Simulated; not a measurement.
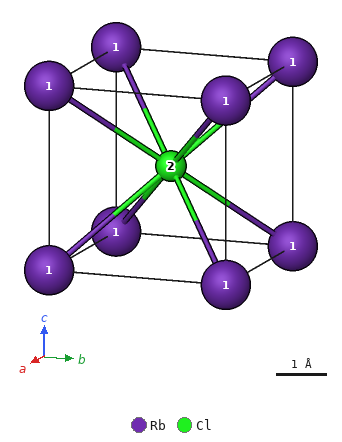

*The input geometry (ball-and-stick view of the cell of the calculation, seen slightly off an axis; atoms are numbered from 1 in the order of the input).*

Single-point calculation, with input and output: RbCl

- system: RbCl (Pm-3m, 2 atoms in the cell)
- method: DFT, PBE, plane waves, PAW, no spin polarisation

The structure derives from a Materials Project entry. Figures and captions count atoms from 1; the log counts them from 0 in places.

### Input
```yaml
crystal:
  lattice:
    - [3.8316784576, 0.0, 0.0]
    - [0.0, 3.8316784576, 0.0]
    - [0.0, 0.0, 3.8316784576]
  atoms:
    - { symbol: Rb, position: [0.0, 0.0, 0.0] }
    - { symbol: Cl, position: [0.5, 0.5, 0.5] }
basis:
  ecutwfc: 420
kpoints:
  mp_grid: { grid: [4, 4, 4] }
hamiltonian:
  xc: pbe
scf:
  occupations: { method: tetrahedron_uncorrected }
output:
  forces: true
  eigenvalues: true
  stress: true
```

Run on 1 thread of Arm Neoverse V1, 24 GiB of memory available, shared host.

Run as:
```bash
dft run input.yaml --threads 1 --pin off --max-ram 2560MiB --backend cpu --events-out ev --progress --plain --runs-dir out
```

### What the program printed
```
band count auto-derived: 13 (N_el = 16.0; filled up to band 8; 12 by the electrons, moments and atoms)
Engine: dft, aarch64-unknown-linux-gnu
Pseudopotentials: kind: paw
Pseudopotential: Rb, paw, valence charge 9, recommended cutoff 420 eV (normal), Rb.paw
Pseudopotential: Cl, paw, valence charge 7, recommended cutoff 420 eV (normal), Cl.paw
Functional definition: PBE
  parameter kappa = 0.804
  parameter beta = 0.06672455060314922
  exchange = pbe_x(kappa = kappa, mu = beta*pi^2/3)
  correlation = pbe_c(beta = beta)
Crystal: 2 atoms, lattice volume = 56.256 Å³
Basis set: ecut = 420 eV, 1045 PW (Γ), exchange–correlation on 54×54×54 points (8 copies of the dense FFT grid, shifted against one another)
Bands: 13, of which v1, the nominal top of the filled ones, is band 8 counted from 1 (7 counted from 0)
Symmetry: 48 space group operations
Space group: Pm-3m (ITA 221), of the structure as read, at distance tolerance 3.8e-5 Å
k-points: 10 of 64
Non-local potential: Rb, projectors of the file, l = 0: 3, l = 1: 2, l = 2: 2
Non-local potential: Cl, projectors of the file, l = 0: 2, l = 1: 2, l = 2: 2
PAW form: soft (Blöchl's): semilocal exchange-correlation on the pseudo side does not see the compensation charge
PAW one-centre angular grid: Rb, 110 points (default); XC on 64 Gauss nodes
PAW one-centre angular grid: Cl, 110 points (default); XC on 64 Gauss nodes
Initial density: superposition of atomic densities (neutral atoms: chi_scale 0, normalization atom), corrected by the library's trained network
Initial wavefunctions: pseudopotential atomic-orbital guess
Functional: x = pbe(κ = 0.804, μ = 0.2195149727645171), c = pbe(β = 0.06672455060314922)
SCF iter   1: F=—  HF=-4350.576845 eV  |F-HF|=—  |Δ(HF+E_count)|=         —  Δρ=3.09e-4  dr2=5.57e-5  ethr=1.77e-3  ⟨swp⟩=8.5  Hψ=903  notcnv=0
preconditioner: auto → none  [insulator: Δε(μ)=5.357 eV  Ē_g=14.578 eV  n_scr=6 (ndim 8)  ℏωp=18.5 eV  f_vac=0.000  ε∞_Penn≈2.6]
SCF iter   2: F=—  HF=-4350.577269 eV  |F-HF|=—  |Δ(HF+E_count)|=   4.25e-4  Δρ=1.00e-4  dr2=2.86e-6  ethr=3.48e-7  ⟨swp⟩=3.8  Hψ=445  notcnv=0  defer=9
SCF iter   3: F=—  HF=-4350.577273 eV  |F-HF|=—  |Δ(HF+E_count)|=   3.01e-6  Δρ=4.84e-5  dr2=7.08e-7  ethr=1.79e-8  ⟨swp⟩=2.6  Hψ=240  notcnv=0  defer=9
iter 4 did not close the SCF: its close was put off for the readings that it lacked (scf_convergence_deferred on its scf_iter line)
SCF iter   4: F=-4350.577274 eV  HF=-4350.577274 eV  |F-HF|=4.97e-8  |Δ(HF+E_count)|=   1.87e-6  Δρ=6.52e-6  dr2=1.40e-8  ethr=4.43e-9  ⟨swp⟩=3.0  Hψ=259  notcnv=0  defer=9
iter 5 did not close the SCF: its close was put off for the readings that it lacked (scf_convergence_deferred on its scf_iter line)
SCF iter   5: F=-4350.577274 eV  HF=-4350.577274 eV  |F-HF|=7.39e-10  |Δ(HF+E_count)|=   5.33e-8  Δρ=1.44e-6  dr2=3.97e-10  ethr=8.77e-11  ⟨swp⟩=3.0  Hψ=279  notcnv=0  defer=9
SCF iter   6: F=-4350.577274 eV  HF=-4350.577274 eV  |F-HF|=1.82e-12  |Δ(HF+E_count)|=  9.12e-10  Δρ=1.19e-7  dr2=4.33e-12  ethr=2.48e-12  ⟨swp⟩=2.7  Hψ=544  notcnv=0
SCF 1 converged in 6 iterations: F = -4350.577274 eV  dr2 = 4.33e-12
  greatest PAW one-centre occupation: 0.973 electrons in one spin orbital (limit 2), on the Rb atom at site 0 (counted from 0), in its partial waves of l = 0
```

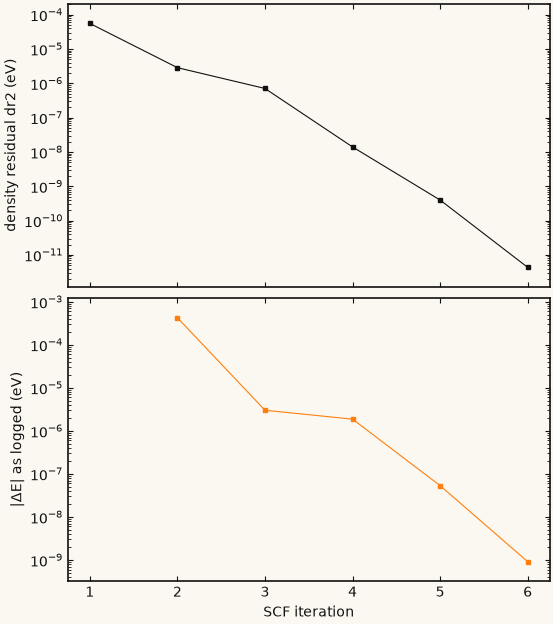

*Convergence of the self-consistent field: density residual dr2 and size of the energy change against the SCF iteration.*

The residual falls at every step.

```
SCF converged after 6 iterations
Free energy (F): -4350.577274 eV
Harris-Foulkes:  -4350.577274 eV  (|F-HF|=1.82e-12)
Internal energy: -4350.577274 eV  (E = F + TS)
E sigma→0 (E₀):  -4350.577274 eV
Fermi energy:    3.308914 eV
--- Per-component energies (eV) ---
  E_band       = -75.683022
  E_kinetic    = 356.161588
  E_local      = -678.981280  (includes V_loc(G=0)·N_el)
  E_nonlocal   = 201.726374
  E_hartree    = 170.286101
  E_xc         = -239.463766
  E_vxc        = -261.258180  (∫ρ·V_xc dr)
  E_paw        = -3277.366046  (= ΣΔE_a)
  E_vpaw       = -33.903824  (= ΣTr[D̂ρ^β])
  E_aug_tail   = 0.000089  (compensation charges beyond the density's cutoff)
  E_ewald      = -882.940335
  E_smearing   = -0.000000  (= −TS)
  E_closure    = -0.000000  (closes the sum)
  Σ components = -4350.577274   (vs F -4350.577274, Δ=0.00e0)
--- Forces (eV/Å), atoms counted from 1 ---
  atom   1  Rb    -0.00000000    -0.00000000     0.00000000
  atom   2  Cl     0.00000000    -0.00000000     0.00000000
  max |Σ_I F_I| component: 7.49e-30 eV/Å
--- Stress (GPa, compression-positive) ---
        2.981471      -0.000000       0.000000
       -0.000000       2.981471       0.000000
        0.000000       0.000000       2.981471
  P = ⅓ Tr σ = 2.9815 GPa (29.815 kbar)
--- Band table (eV; the first three rows and the last of 10) ---
  k-point 0: bands = ["-21.1107", "-9.2049", "-4.9935", "-4.9935", "-4.9935", "3.2300", "3.2300", "3.2300", "8.6680", "9.4754", "9.4754", "14.5251", "14.5251"]
  k-point 1: bands = ["-21.0856", "-9.2289", "-5.1224", "-4.9471", "-4.9471", "2.3179", "3.1528", "3.1528", "9.9998", "10.0711", "10.8618", "14.2762", "14.2762"]
  k-point 2: bands = ["-21.0602", "-9.2606", "-5.2218", "-4.8996", "-4.8996", "1.6096", "3.0715", "3.0715", "10.9500", "11.9295", "12.1502", "13.0878", "14.3555"]
  k-point 9: bands = ["-20.9732", "-8.8277", "-5.3891", "-5.3891", "-5.3891", "1.9055", "1.9055", "1.9055", "13.3415", "13.3415", "13.3415", "13.4760", "13.4760"]
```

### Key numbers

```json
{"quantity": "outcome", "value": "converged"}
{"quantity": "space group (tolerance 0.01 Å)", "value": "Pm-3m (221)"}
{"quantity": "electrons treated", "value": "16"}
{"quantity": "free energy", "value": "−4350.5773 eV"}
{"quantity": "Fermi energy", "value": "3.309 eV"}
{"quantity": "gap on the k-point mesh", "value": "5.36 eV"}
{"quantity": "pressure", "value": "2.98 GPa"}
{"quantity": "largest force (length of the vector)", "value": "under 0.001 eV/Å"}
{"quantity": "wall time", "value": "0.8 s"}
{"quantity": "peak memory", "value": "0.25 GiB"}
```

### Remarks

Settings chosen away from the usual ones: kpoints.mp_grid.grid set to [4, 4, 4] (from [6, 6, 6]); scf.occupations.width removed; scf.occupations.method set to tetrahedron_uncorrected (from gaussian). These settings are looser than, or depart from, a standard set-up, so the numbers are not reference values for this system.
